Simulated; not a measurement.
# The substitutional impurity Nb_Be in BeH2 (Ibam) at charge +1, part 2 of 2

Aim: the structure, spin and electronic states of Nb_Be in BeH2 (Ibam) with charge +1. The model is a cell of 72 host atoms with 1 Be taken out and 1 Nb put in.

Plane-wave PAW DFT, PBEsol; relaxation and single points of a defect supercell at fixed charge in a uniform background.

So far: The starting structure; Geometry, PBEsol.

**2. Geometry, PBEsol (continued)**

Level of this step: plane-wave PAW DFT, PBEsol; relaxation of all atoms of a defect supercell at fixed charge in a uniform background.

Relaxation path:

```csv
step,energy less that of the first step (eV),largest force component (eV/Å)
1,0.0000,6.8307
2,-4.8132,2.3161
3,-6.5469,0.3917
4,-6.6972,0.1356
5,-6.6970,0.1973
6,-6.7182,0.0516
7,-6.7193,0.0119
```

Relaxation step 5 was tried and not accepted.

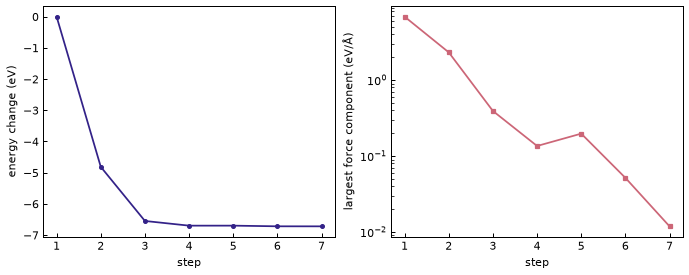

Energy and largest force along the relaxation.

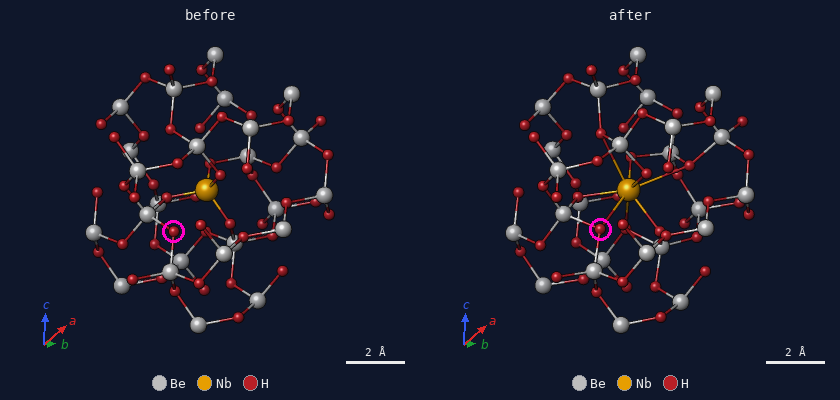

Before and after: the atoms that start within 5 Å of the centre. H49, which moves most, is ringed if it is among them.

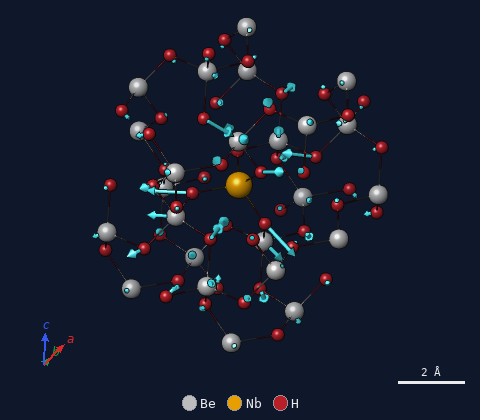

Displacements in the relaxation from the typed sites near the centre, exaggerated, the mean shift taken out; the longest in the cell stands for 0.42 Å.

The atoms that moved most (Å, from the sites as typed, ahead of the random displacement, the mean shift of all atoms taken out):

| atom | dx | dy | dz | length |
| --- | --- | --- | --- | --- |
| H49 | 0.182 | 0.078 | 0.368 | 0.418 |
| H28 | 0.351 | -0.151 | -0.151 | 0.411 |
| H53 | -0.170 | 0.082 | -0.361 | 0.407 |
| H33 | -0.337 | -0.153 | 0.146 | 0.398 |
| H37 | 0.319 | 0.146 | 0.177 | 0.393 |
| H65 | -0.320 | 0.128 | -0.182 | 0.390 |
| H44 | -0.158 | -0.062 | 0.320 | 0.362 |
| H46 | 0.146 | -0.061 | -0.317 | 0.355 |

The largest force component ends at 0.0119 eV/Å, within the tolerance of 0.02 eV/Å. The energy fell by 6.72 eV, counted from the randomly displaced start.

Neighbours of Nb5 at the end:

| atom | distance (Å) |
| --- | --- |
| H33 | 1.820 |
| H28 | 1.820 |
| H65 | 1.826 |
| H37 | 1.826 |
| H49 | 2.262 |
| H53 | 2.268 |
| H44 | 2.329 |
| H46 | 2.344 |

**3. Single point on the relaxed structure**

Defect states can disperse in a cell of this size, so the energy is taken again at a 2×2×2 shifted mesh, on the relaxed structure. This run also reports how far each state near the gap is spread, and the spin density at the nuclei.

The sampling is now a 2×2×2 shifted mesh.

Contents of qp1_M2.point/input.yaml:

```yaml
crystal:
  checkpoint: "../qp1_M2.relax.run"
  host: checkpoint
total_charge: 1
basis:
  ecutwfc: 420
  xc_grid: 2
hamiltonian:
  xc: pbesol
kpoints:
  mp_grid: { grid: [2, 2, 2], shift: [0.5, 0.5, 0.5] }
magnetization:
  spin_polarized: true
  initial_magnetization: 2
  spin_locking: { lock_magnetization: hard }
scf:
  occupations: { method: fermi_dirac, width: 0.01 }
  max_iter: 100
output:
  forces: true
  eigenvalues: true
  charged_corrections:
    epsilon: [3.63, 3.74, 3.59]
    static_epsilon: [4.37, 5.16, 5.26]
    defect_position: [0.125, 0.625, 0.875]
  eigenstates: { localisation: true }
  populations: true
  efg: {}
checkpoint:
  read: "../qp1_M2.relax.run"
  write: "../qp1_M2.point.run"
  compress: false
  write_wavefunctions: false
  write_every: 100000
```

Launch:

```
dft run input.yaml --threads 4 --pin off --max-ram 7536MiB --backend cpu --events-out ev --progress --plain --runs-dir out
```

Numbers of over 12 decimals in the logs are rounded to 6 here.

Output:

```text
[...]
crystal.checkpoint: the structure is that of <dir>, a `relax` run, at its step 7: its result, under pbesol at a charge of 1 e; 72 atoms read, 1 with a starting moment; crystal.structure_sha256 for this input is
Nb: output.efg is read without spin–orbit coupling, which moves field gradients at and beside such atoms by some per cent and up to a factor of two; PAW files take it under magnetization.noncollinear and magnetization.spin_orbit
[...]
Crystal: 72 atoms, lattice volume = 527.207 Å³
Basis set: ecut = 420 eV, 10305 PW (Γ), exchange–correlation on 160×120×144 points (8 copies of the dense FFT grid, shifted against one another)
Bands: 126, of which v1, the nominal top of the filled ones, is band 53 counted from 1 (52 counted from 0)
Symmetry: 1 space group operations
[...]
k-points: 4 of 8 (time reversal used)
[...]
Stability of the state it starts from, as read at its close in the collinear treatment: not read negative (Ritz values of 1 − χ₀K, real part plus size of imaginary part, from 1.0 to 1.3, by its mixing steps under no symmetry); [...]
Starting moments: Σ|m| = 2 μB on 1 of 72 sites; this step starts from the density that it was given
[...]
iter 1 solved again at ethr=3.71e-6 eV; its pass at ethr=3.10e-3 eV (dr2=3.93e-3 eV) is discarded
[...]
SCF iter   6: F=-7327.022448 eV  HF=-7327.022448 eV  |F-HF|=4.83e-9  |Δ(HF+E_count)|=   1.18e-7  Δρ=5.06e-7 (↑5.06e-7 ↓4.65e-7)  dr2=5.08e-9  dr2_m=2.51e-10  M=2.000 μB ∫|m|=2.160 μB  ethr=9.01e-11  ⟨swp⟩=3.2  Hψ=1962  notcnv=0
SCF 1 converged in 6 iterations: F = -7327.022448 eV  dr2 = 5.08e-9
[...]
SCF converged after 6 iterations
[...]
Magnetization: 2.0000 μB (54.0000 up, 52.0000 down)
Absolute magnetization: 2.1609 μB (∫|ρ↑−ρ↓|, with the PAW one-centre terms)
[...]
Per-site moments (μB) at R_I (Å): [(0.000188313, 0.590299), (0.000640856, 0.590158), (0.000194992, 0.590236), [... 69 left out ...]
Free energy (F): -7327.022448 eV
[...]
Internal energy: -7327.022448 eV  (E = F + TS)
E sigma→0 (E₀):  -7327.022448 eV
Fermi energy:    2.221336 (↑ 2.616969, ↓ 1.059930) eV
[...]
--- Forces (eV/Å), atoms counted from 1 ---
  atom   1  Be    -0.00279992     0.01220741     0.00743518
  atom   2  Be    -0.00864272     0.00300925    -0.00267783
  [... 2 atoms left out ...]
  atom   5  Nb    -0.01257950     0.01519660    -0.00649970
  [... 15 atoms left out ...]
  atom  21  Be    -0.00835280    -0.01125749    -0.01509815
  [... 6 atoms left out ...]
  atom  28  H      0.00545164    -0.00146094    -0.01244984
  [... 4 atoms left out ...]
  atom  33  H     -0.01980335    -0.01222618     0.01649654
  [... 3 atoms left out ...]
  atom  37  H      0.01779457     0.01113106    -0.01392858
  [... 6 atoms left out ...]
  atom  44  H      0.02169995    -0.00958288     0.01019498
  [... 1 atom left out ...]
  atom  46  H     -0.00657080     0.00020432    -0.00946780
  [... 2 atoms left out ...]
  atom  49  H     -0.00981496    -0.01558127    -0.01683186
  [... 3 atoms left out ...]
  atom  53  H      0.01746284    -0.03209272     0.01217426
  [... 11 atoms left out ...]
  atom  65  H     -0.02086945     0.00364264     0.01700197
  [... 7 atoms left out ...]
  max |Σ_I F_I| component: 1.10e-5 eV/Å
--- PAW observables at the nuclei: V_zz in 10²¹ V/m², potentials from the cell's mean, atoms counted from 1 ---
  [... 8 lines on atoms farther from the defect left out ...]
  atom   5  Nb V_zz =    -3.701849   η = 0.2374   by run symmetry: allowed
            electrostatic potential = -6126.450325 V   contact ρ = 540034.441970 e/Å³   contact ρ_s (e/Å³): all electrons -1.652479, valence -0.954097
  [... 30 lines on atoms farther from the defect left out ...]
  atom  21  Be V_zz =    +0.384339   η = 0.1241   by run symmetry: allowed
[...]
atom  28  H  V_zz =    +0.879136   η = 0.8012   by run symmetry: allowed
[...]
atom  33  H  V_zz =    +0.882621   η = 0.7946   by run symmetry: allowed
[...]
atom  37  H  V_zz =    +0.911986   η = 0.7620   by run symmetry: allowed
[...]
atom  44  H  V_zz =    +0.739569   η = 0.9830   by run symmetry: allowed
[...]
atom  46  H  V_zz =    +0.739327   η = 0.9678   by run symmetry: allowed
[...]
atom  49  H  V_zz =    -0.721564   η = 0.8978   by run symmetry: allowed
[...]
atom  53  H  V_zz =    -0.718511   η = 0.8888   by run symmetry: allowed
[...]
atom  65  H  V_zz =    +0.913273   η = 0.7606   by run symmetry: allowed
[...]
F Makov-Payne    = n/a  (the rows are of the electrons' constant alone; dft place-levels tells what screens the charge)
[...]
--- Band table (eV; the first three rows and the last of 8) ---
[...]
[... further k-points left out ...]
--- Löwdin populations: 72 sites ---
  site symbol       q [e]    m [muB]
     0     Be      0.5788     0.0006
     1     Be      0.5773     0.0013
  [... 2 atoms left out ...]
     4     Nb     12.6972     1.8889
  [... 15 atoms left out ...]
    20     Be      0.5706    -0.0001
  [... 6 atoms left out ...]
    27      H      1.3044    -0.0261
  [... 4 atoms left out ...]
    32      H      1.3053    -0.0260
  [... 3 atoms left out ...]
    36      H      1.3159    -0.0249
  [... 6 atoms left out ...]
    43      H      1.4989     0.0050
  [... 1 atom left out ...]
    45      H      1.4986     0.0048
  [... 2 atoms left out ...]
    48      H      1.4884     0.0043
  [... 3 atoms left out ...]
    52      H      1.4885     0.0047
  [... 11 atoms left out ...]
    64      H      1.3152    -0.0250
  [... 7 atoms left out ...]
  spilling = 0.055154 (of n_electrons = 106.000000)
```

Elapsed: 47 s, on 4 threads of Arm Neoverse V1, shared host; peak memory 1.9 GiB.

The column dr2 measures how far the density is from self-consistency, as an energy; F and HF (Harris–Foulkes) agree once it is small.

Under PBEsol at a 2×2×2 shifted mesh the largest force component on this structure is 0.09 eV/Å.

States next to the filling edge at the first k-point, on the run's own zero (eigenstates.tsv). The participation number counts the atoms that a state is spread over, of 72; bands count from 0.

```csv
spin,band,energy (eV),occupation,participation,largest share on,share
down,46,-1.005,1.00,35.2,H26,0.07
down,47,-0.945,1.00,43.6,H29,0.06
down,48,-0.874,1.00,48.7,H26,0.04
down,49,-0.739,1.00,50.5,H48,0.05
down,50,-0.692,1.00,37.5,H25,0.07
down,51,-0.498,1.00,51.1,H66,0.04
down,52,2.584,0.00,4.9,Nb5,0.44
down,53,3.156,0.00,4.0,Nb5,0.48
down,54,3.789,0.00,10.2,Nb5,0.29
down,55,4.065,0.00,8.6,Nb5,0.31
down,56,4.125,0.00,8.3,Nb5,0.32
up,48,-0.906,1.00,47.1,H67,0.04
up,49,-0.767,1.00,49.5,H48,0.05
up,50,-0.731,1.00,36.0,H25,0.08
up,51,-0.530,1.00,50.2,H34,0.04
up,52,1.322,1.00,3.7,Nb5,0.51
up,53,1.806,1.00,3.7,Nb5,0.50
up,54,3.405,0.00,9.1,Nb5,0.31
up,55,3.663,0.00,7.4,Nb5,0.34
up,56,3.733,0.00,7.9,Nb5,0.33
up,57,5.225,0.00,62.7,H44,0.03
up,58,5.350,0.00,64.0,H64,0.03
```

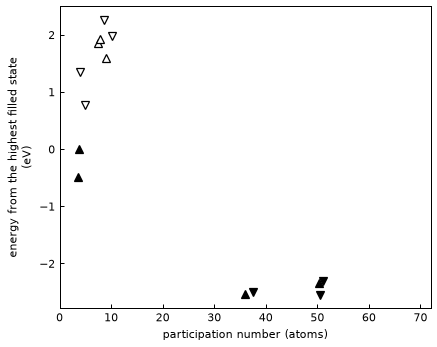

States next to the filling edge at the first k-point: energy against spread. Filled marks are occupied, open marks empty; triangles up and down are the spins.

Under PBEsol at the first k-point of a 2×2×2 shifted mesh, the highest filled state is spin up, spread over 4 of 72 atoms, and the lowest empty one, 0.78 eV above it, is spin down, spread over 5 of 72 atoms.

Löwdin populations of the atoms near the centre, and their excess over far atoms of the same element, which can also hold differences between inequivalent host sites (the log counts sites from 0):

```
atom  distance from the centre (Å)  electrons  excess
 Nb5                          0.01     12.697       -
 H65                          1.82      1.315  -0.261
 H37                          1.82      1.316  -0.260
 H33                          1.82      1.305  -0.271
 H28                          1.83      1.304  -0.272
 H49                          2.27      1.488  -0.088
 H53                          2.28      1.488  -0.088
 H44                          2.32      1.499  -0.077
```

The largest moments in the atoms' spheres: Nb5 0.59, H65 -0.01, H28 -0.01, H33 -0.01, H37 -0.01, H32 0.01 μB.

Contact couplings A = (2/3) μ0 ge μB gN μN ρs / (2S h), for each element's most abundant magnetic isotope:

| atom | isotope | distance from the centre (Å) | contact spin density (e/Å³) | A (MHz) |
| --- | --- | --- | --- | --- |
| Nb5 | 93Nb | 0.01 | -1.65 | -134.3 |
| H33 | 1H | 1.82 | -0.0706 | -23.4 |
| H65 | 1H | 1.82 | -0.0703 | -23.3 |
| H28 | 1H | 1.83 | -0.0703 | -23.3 |
| H37 | 1H | 1.82 | -0.0700 | -23.2 |
| H32 | 1H | 3.43 | 0.0341 | 11.3 |
| H58 | 1H | 3.42 | 0.0334 | 11.1 |
| H62 | 1H | 3.42 | 0.0328 | 10.9 |
| H69 | 1H | 3.43 | 0.0324 | 10.7 |
| H35 | 1H | 3.21 | 0.0116 | 3.9 |

**4. Results**

* charge: +1
* total moment: 2.00 μB, locked in the input
* energy gained in the first finished relaxation of this state as set up: 6.72 eV, from the randomly displaced start
* largest displacement from the ideal sites: 0.42 Å
* neighbours of Nb5: H 1.82, H 1.82, H 1.83, H 1.83, H 2.26, H 2.27 Å
* move of Nb5 off its site: 0.02 Å
* highest filled state at the first k-point: spin up, spread over 4 of 72 atoms
* lowest empty state at the first k-point: 0.78 eV above it, spin down, spread over 5 of 72 atoms
* largest contact hyperfine coupling: -134 MHz (93Nb, Nb5)

What this shows: At charge +1 the cell relaxes by 6.72 eV from its start (a figure that depends in part on that start) in its first finished relaxation; after the last one (PBEsol) atoms stand up to 0.42 Å from the ideal sites; at the first k-point the highest filled state is spread over 4 of 72 atoms and the lowest empty one lies 0.78 eV above it. The energy fell by 6.719 eV from the randomly displaced start; against the sites as typed, H49 ends farthest off, by 0.42 Å, once the mean shift is taken out. What this leaves open: the images are only 8.0 Å apart; PBEsol makes the gap too small and tends to spread out bound carriers.

[Logs are printed without paths, hosts, clocks, repeated set-up lines and the standing remarks that a program may print on its own settings, such as how far it seeks lower states.]

[Hosts, paths, dates, database ids (printed as entryN), source tags and the programs' standing remarks are cut or masked in the printed files.]

[A defect's name tells the site on which it was built; relaxed atoms can leave that site.]

[For some hosts the program warned that the k-mesh of the response run may be too coarse for force constants and the static dielectric constant; such warnings are not shown here.]
